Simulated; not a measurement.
Mo12H: geometry relaxation (part 1 of 2)

The run: geometry relaxation of Mo12H (slab, 13 atoms in the cell). Method and program: DFT PBE, scalar-relativistic, plane waves, PAW, PAW set soft_1, no spin polarisation.

The structure derives from an entry of the Crystallography Open Database. The input holds or restrains some coordinates. Forces given for the steps count only the free coordinates.

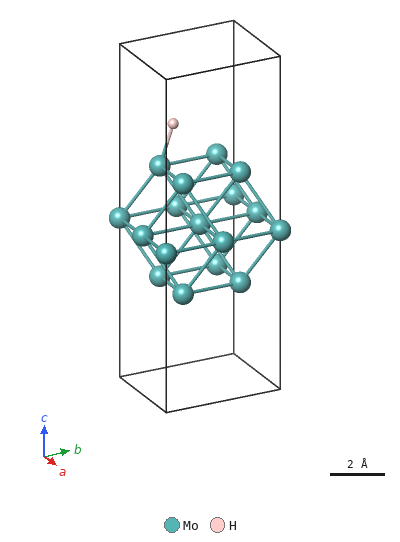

**Figure 1.** The starting structure (ball-and-stick view of the cell of the calculation, with the vacuum cut short, seen slightly off an axis). An atom can appear more than once, as a periodic image.

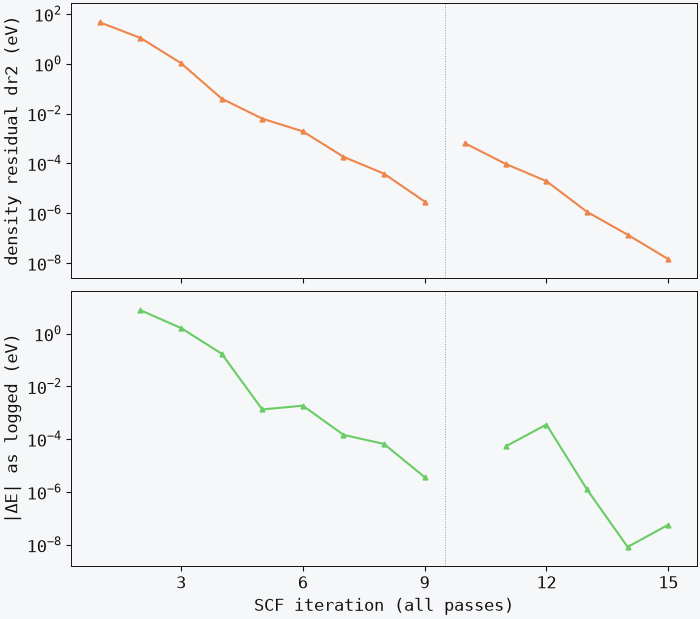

**Figure 2.** Convergence of the self-consistent field: density residual dr2 and size of the energy change against the SCF iteration. The dotted lines part the SCF passes of the relaxation: geometry steps, rejected trials and re-solves on a re-selected basis. The passes take 9 and 6 iterations.

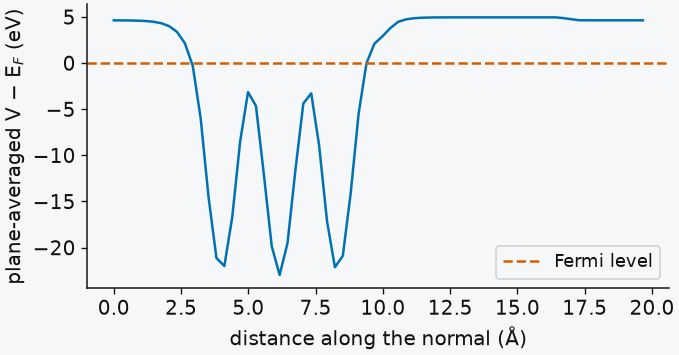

**Figure 3.** Plane average of the electrostatic potential energy of an electron across the cell, from the Fermi level. The vacuum level lies 4.96 eV above the Fermi level on the upper side and 4.64 eV on the lower.

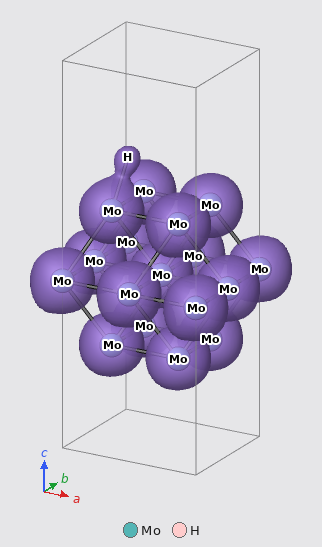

**Figure 4.** Isosurface of the valence electron density at 0.6 e/Å³ (purple), seen slightly off an axis. Sticks mark near contacts. At this value the density breaks into separate islands; it holds about 75 % of the electrons treated as valence (semicore included). It is pinched off along the Mo–Mo (2.67 Å) and Mo–Mo (2.74 Å) contacts. On the grid the lowest density along these lines, outside the cores, is 0.71 e/Å³ (Mo–H, 1.77 Å), 0.39 e/Å³ (Mo–Mo, 2.67 Å) and 0.37 e/Å³ (Mo–Mo, 2.74 Å). In a PAW calculation such maps are meaningful between the atoms, not at the nuclei.

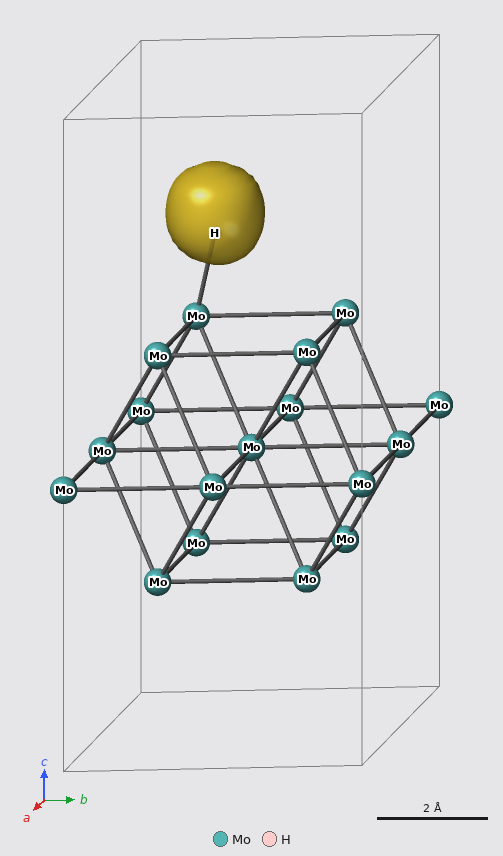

**Figure 5.** Isosurface of the ELF at 0.8 (yellow), seen slightly off an axis. Only the valence region is drawn (cores and ρ < 0.01 e/Å³ removed). Sticks mark near contacts. Profiles from the grid: Mo–H (1.77 Å): the ELF climbs to about 1 towards the hydrogen, as it does in any bond to H. Mo–Mo (2.67 Å): the ELF is about 0.25 at the midpoint; no localised pair between them.

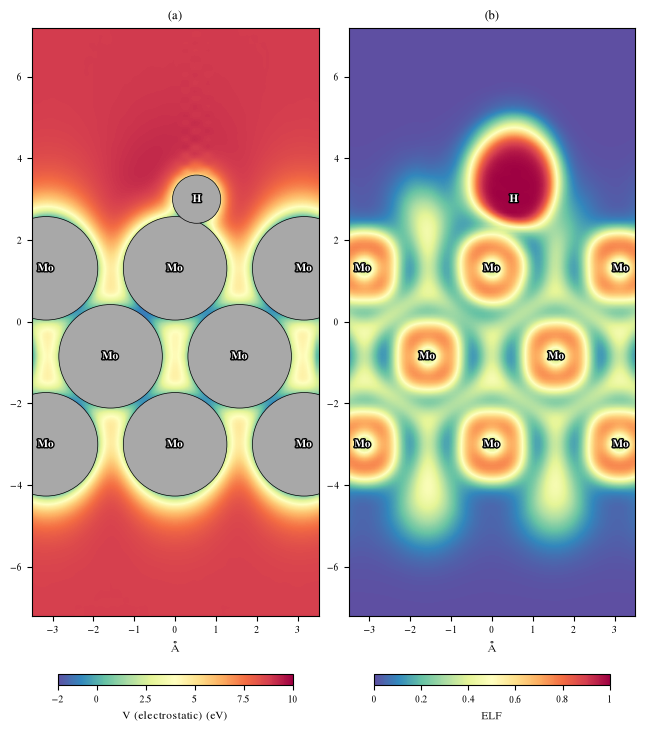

**Figure 6.** (a) electrostatic potential energy of an electron; (b) ELF on the (11̄0) plane of the calculation cell, a cut from vacuum to vacuum. Grey discs, where drawn, cover atomic cores. The section cuts through Mo and H sites. Mo–H (1.77 Å): the ELF climbs to about 1 towards the hydrogen. Mo–Mo (2.67 Å): the ELF is about 0.25 at the midpoint; no localised pair between them. The strong features right at Mo lie inside the PAW spheres (semicore, d or f shells) and say nothing about bonding.

The input that produced these results follows, with the program's output.

Input file:
```yaml
crystal:
  lattice:
    - [5.4740909337, 0.0, 0.0]
    - [-1.8246969779, 5.1610224267, 0.0]
    - [0.0, 0.0, 19.8082441144]
  atoms:
    - { symbol: Mo, position: [0.25, 0.25, 0.201936122] }
    - { symbol: Mo, position: [0.25, 0.75, 0.201936122] }
    - { symbol: Mo, position: [0.75, 0.25, 0.201936122] }
    - { symbol: Mo, position: [0.75, 0.75, 0.201936122] }
    - { symbol: Mo, position: [0.0, 0.0, 0.3106875863] }
    - { symbol: Mo, position: [0.0, 0.5, 0.3106875863] }
    - { symbol: Mo, position: [0.5, 0.0, 0.3106875863] }
    - { symbol: Mo, position: [0.5, 0.5, 0.3106875863] }
    - { symbol: Mo, position: [0.25, 0.25, 0.4194336493] }
    - { symbol: Mo, position: [0.25, 0.75, 0.4194336493] }
    - { symbol: Mo, position: [0.75, 0.25, 0.4194336493] }
    - { symbol: Mo, position: [0.75, 0.75, 0.4194336493] }
    - { symbol: H, position: [0.3333333333, 0.3333333333, 0.5044502409] }
basis:
  ecutwfc: 420
kpoints:
  mp_grid: { grid: [5, 5, 1] }
hamiltonian:
  xc: pbe
  pseudopotentials: { kind: paw, paw: { folder: soft_1 } }
scf:
  occupations: { method: gaussian, width: 0.1 }
output:
  forces: true
  eigenvalues: true
  write_density: true
  write_potential: true
  elf: true
  volumetric_format: npy
relax:
  adjacent_minimum: "off"
  f_tol: 0.025
  max_steps: 16
  constraints:
    - { sites: [0, 1, 2, 3, 4, 5, 6, 7, 8, 9, 10, 11] }
    - { sites: [12], fix: xy }
efield:
  axis: 3
  dipole_correction: true
  ramp_width: 0.04
```

Launch command:
```bash
dft run input.yaml --threads 4 --pin off --max-ram 12288MiB --backend cpu --events-out ev --progress --plain --runs-dir out
```

What the program printed:
```
Engine: dft, x86_64-unknown-linux-gnu
Pseudopotentials: kind: paw
Pseudopotential: Mo, paw, valence charge 14, recommended cutoff 420 eV (normal), [file]
Pseudopotential: H, paw, valence charge 1, recommended cutoff 420 eV (normal), [file]
Functional definition: PBE
  parameter kappa = 0.804
  parameter beta = 0.06672455060314922
  exchange = pbe_x(kappa = kappa, mu = beta*pi^2/3)
  correlation = pbe_c(beta = beta)
Crystal: 13 atoms, lattice volume = 559.621 Å³
Basis set: ecut = 420 eV, 10923 PW (Γ), exchange–correlation on 80×80×270 points (8 copies of the dense FFT grid, shifted against one another)
Bands: 102, of which v1, the nominal top of the filled ones, is band 85 counted from 1 (84 counted from 0)
Symmetry: 2 space group operations
Space group: Cm (ITA 8), of the structure as read, at distance tolerance 8.2e-5 Å
k-points: 9 of 25 (time reversal used)
Non-local potential: Mo, projectors of the file, l = 0: 3, l = 1: 2, l = 2: 2, l = 3: 1
Non-local potential: H, projectors of the file, l = 0: 2, l = 1: 1
PAW form: soft (Blöchl's): semilocal exchange-correlation on the pseudo side does not see the compensation charge
PAW one-centre angular grid: Mo, 590 points (default); XC on 64 Gauss nodes
PAW one-centre angular grid: H, 110 points (default); XC on 64 Gauss nodes
Initial density: superposition of atomic densities (neutral atoms: chi_scale 0, normalization atom)
Initial wavefunctions: pseudopotential atomic-orbital guess
Functional: x = pbe(κ = 0.804, μ = 0.2195149727645171), c = pbe(β = 0.06672455060314922)
SCF iter   1: F=—  HF=-59487.741507 eV  |F-HF|=—  |Δ(HF+E_count)|=         —  Δρ=6.18e-2  dr2=4.57e1  ethr=3.10e-3  p=-0.000 e·Å  D=-4.47e-7 V/Å  ΔV_dip=0.00 eV  dr2_dipole=1.72e0  V_vac-E_F(+/−)=6.13/6.13 eV  ⟨swp⟩=10.3  Hψ=4686  notcnv=0
efield: sawtooth ramp at fractional position 0.8332 (placed from the atoms, in the widest stretch of the axis that holds none; the zero of the levels goes with the place), width 0.0400; the density the first Hamiltonian is built on has a dipole p = -0.000 e·Å; the dipole correction subtracts the counter field D = -4.47e-7 V/Å, which shifts the + side's vacuum level by +0.00 eV against the − side's; the planar-averaged density in the ramp window peaks in size at 7.3e-7 e/Å³
preconditioner: auto → LDOS  [metal: Δε(μ)=0.090 eV  Ē_g=4.230 eV  σ=0.100 eV  W_gap=0.40  n_scr=94 (ndim 8)  ℏωp=13.4 eV  f_vac=0.559  D(μ)=17.03/eV (n_scr^D=106)  β→1.0]
SCF iter   2: F=—  HF=-59480.035515 eV  |F-HF|=—  |Δ(HF+E_count)|=    7.71e0  Δρ=3.81e-2  dr2=1.09e1  ethr=3.10e-3  p=0.003 e·Å  D=1.10e-3 V/Å  ΔV_dip=-0.02 eV  dr2_dipole=1.67e-3  V_vac-E_F(+/−)=5.11/5.13 eV  ⟨swp⟩=4.0  Hψ=2350  notcnv=0  defer=69
SCF iter   3: F=—  HF=-59478.413536 eV  |F-HF|=—  |Δ(HF+E_count)|=    1.62e0  Δρ=9.12e-3  dr2=1.05e0  ethr=3.10e-3  p=-0.021 e·Å  D=-6.93e-3 V/Å  ΔV_dip=0.14 eV  dr2_dipole=5.81e-3  V_vac-E_F(+/−)=5.25/5.12 eV  ⟨swp⟩=3.2  Hψ=2000  notcnv=0  defer=65
SCF iter   4: F=—  HF=-59478.240306 eV  |F-HF|=—  |Δ(HF+E_count)|=   1.73e-1  Δρ=2.47e-3  dr2=3.98e-2  ethr=6.19e-4  p=-0.030 e·Å  D=-9.55e-3 V/Å  ΔV_dip=0.19 eV  dr2_dipole=1.55e-3  V_vac-E_F(+/−)=5.06/4.87 eV  ⟨swp⟩=3.4  Hψ=1837  notcnv=0  defer=65
SCF iter   5: F=—  HF=-59478.238971 eV  |F-HF|=—  |Δ(HF+E_count)|=   1.33e-3  Δρ=8.20e-4  dr2=6.25e-3  ethr=2.36e-5  p=-0.039 e·Å  D=-1.26e-2 V/Å  ΔV_dip=0.25 eV  dr2_dipole=2.94e-4  V_vac-E_F(+/−)=5.01/4.76 eV  ⟨swp⟩=2.7  Hψ=1751  notcnv=0  defer=65
SCF iter   6: F=—  HF=-59478.240825 eV  |F-HF|=—  |Δ(HF+E_count)|=   1.85e-3  Δρ=3.31e-4  dr2=1.92e-3  ethr=3.70e-6  p=-0.044 e·Å  D=-1.41e-2 V/Å  ΔV_dip=0.28 eV  dr2_dipole=3.19e-5  V_vac-E_F(+/−)=4.97/4.69 eV  ⟨swp⟩=3.2  Hψ=1762  notcnv=0  defer=65
SCF iter   7: F=—  HF=-59478.240680 eV  |F-HF|=—  |Δ(HF+E_count)|=   1.45e-4  Δρ=1.32e-4  dr2=1.84e-4  ethr=1.14e-6  p=-0.047 e·Å  D=-1.51e-2 V/Å  ΔV_dip=0.30 eV  dr2_dipole=1.15e-5  V_vac-E_F(+/−)=4.96/4.66 eV  ⟨swp⟩=2.0  Hψ=1247  notcnv=0  defer=65
SCF iter   8: F=—  HF=-59478.240746 eV  |F-HF|=—  |Δ(HF+E_count)|=   6.54e-5  Δρ=5.40e-5  dr2=3.85e-5  ethr=1.09e-7  p=-0.048 e·Å  D=-1.56e-2 V/Å  ΔV_dip=0.31 eV  dr2_dipole=2.41e-8  V_vac-E_F(+/−)=4.96/4.65 eV  ⟨swp⟩=2.6  Hψ=1495  notcnv=0  defer=65
SCF iter   9: F=-59478.240750 eV  HF=-59478.240749 eV  |F-HF|=7.49e-7  |Δ(HF+E_count)|=   3.61e-6  Δρ=1.69e-5  dr2=2.93e-6  ethr=9.25e-9  p=-0.049 e·Å  D=-1.58e-2 V/Å  ΔV_dip=0.31 eV  dr2_dipole=3.21e-8  V_vac-E_F(+/−)=4.95/4.64 eV  ⟨swp⟩=24.3  Hψ=9895  notcnv=0
SCF 1 converged in 9 iterations: F = -59478.240750 eV  dr2 = 2.93e-6
  Residual-converged pass: ⟨swp⟩=1.0  Hψ=954  notcnv=0  max |occ|·‖R‖ = 7.0e-9 eV (tolerance 1.0e-8 eV)  dr2=2.93e-6  dr2_onsite=5.96e-8  max |Δocc| = 1.5e-10
  greatest PAW one-centre occupation: 0.999 electrons in one spin orbital (limit 2), on the Mo atom at site 6 (counted from 0), in its partial waves of l = 0
relax step   1: F+E_penalty+E_count = -59478.24075009 eV  Δ(F+E_penalty+E_count) = +0.000e0 eV  max|allowed force component| = 5.618e-2 eV/Å  Δτ_max = 0.0000 Å  (9 SCF iters, dr2 threshold 1.56e-5 eV, accepted)
Initial density: handed on by an earlier stage of this run
Initial wavefunctions: those handed on with the density
iter 1 solved again at ethr=3.79e-7 eV; its pass at ethr=3.10e-3 eV (dr2=6.41e-4 eV) is discarded
SCF iter   1: F=—  HF=-59478.240590 eV  |F-HF|=—  |Δ(HF+E_count)|=         —  Δρ=2.12e-4  dr2=6.32e-4  ethr=3.79e-7  p=-0.049 e·Å  D=-1.58e-2 V/Å  ΔV_dip=0.31 eV  dr2_dipole=7.07e-5  V_vac-E_F(+/−)=4.95/4.64 eV  ⟨swp⟩=2.0  Hψ=2397  notcnv=0
efield: sawtooth ramp at fractional position 0.8332 (handed on by an earlier solve), width 0.0400; the density the first Hamiltonian is built on has a dipole p = -0.049 e·Å; the dipole correction subtracts the counter field D = -1.58e-2 V/Å, which shifts the + side's vacuum level by +0.31 eV against the − side's; the planar-averaged density in the ramp window peaks in size at 2.3e-6 e/Å³
preconditioner: auto → LDOS  [metal: Δε(μ)=0.017 eV  Ē_g=3.707 eV  σ=0.100 eV  W_gap=0.09  n_scr=94 (ndim 8)  ℏωp=13.4 eV  f_vac=0.571  D(μ)=13.50/eV (n_scr^D=84)  β→1.0]
SCF iter   2: F=—  HF=-59478.240537 eV  |F-HF|=—  |Δ(HF+E_count)|=   5.34e-5  Δρ=9.99e-5  dr2=9.43e-5  ethr=3.74e-7  p=-0.050 e·Å  D=-1.61e-2 V/Å  ΔV_dip=0.32 eV  dr2_dipole=7.25e-7  V_vac-E_F(+/−)=4.96/4.64 eV  ⟨swp⟩=2.1  Hψ=1183  notcnv=0
SCF iter   3: F=—  HF=-59478.240894 eV  |F-HF|=—  |Δ(HF+E_count)|=   3.57e-4  Δρ=4.09e-5  dr2=1.93e-5  ethr=5.58e-8  p=-0.050 e·Å  D=-1.61e-2 V/Å  ΔV_dip=0.32 eV  dr2_dipole=2.73e-7  V_vac-E_F(+/−)=4.96/4.64 eV  ⟨swp⟩=3.0  Hψ=1662  notcnv=0
SCF iter   4: F=—  HF=-59478.240893 eV  |F-HF|=—  |Δ(HF+E_count)|=   1.23e-6  Δρ=9.12e-6  dr2=1.13e-6  ethr=1.14e-8  p=-0.050 e·Å  D=-1.61e-2 V/Å  ΔV_dip=0.32 eV  dr2_dipole=8.95e-8  V_vac-E_F(+/−)=4.96/4.64 eV  ⟨swp⟩=2.3  Hψ=1183  notcnv=0
SCF iter   5: F=—  HF=-59478.240893 eV  |F-HF|=—  |Δ(HF+E_count)|=   8.16e-9  Δρ=3.62e-6  dr2=1.37e-7  ethr=6.66e-10  p=-0.050 e·Å  D=-1.61e-2 V/Å  ΔV_dip=0.32 eV  dr2_dipole=2.63e-10  V_vac-E_F(+/−)=4.96/4.64 eV  ⟨swp⟩=2.2  Hψ=1279  notcnv=0
SCF iter   6: F=-59478.240893 eV  HF=-59478.240893 eV  |F-HF|=4.45e-9  |Δ(HF+E_count)|=   5.63e-8  Δρ=1.04e-6  dr2=1.43e-8  ethr=5.92e-11  p=-0.050 e·Å  D=-1.61e-2 V/Å  ΔV_dip=0.32 eV  dr2_dipole=1.39e-11  V_vac-E_F(+/−)=4.96/4.64 eV  ⟨swp⟩=15.2  Hψ=7375  notcnv=0
SCF 2 converged in 6 iterations: F = -59478.240893 eV  dr2 = 1.43e-8
```

Cost: the PBE relaxation behind this (13 atoms in its input) took 20 s of wall time on 4 threads of Intel Xeon 6975P-C (Granite Rapids), with a peak memory of 1.5 GiB. The host was shared with other jobs. The program was a development build.
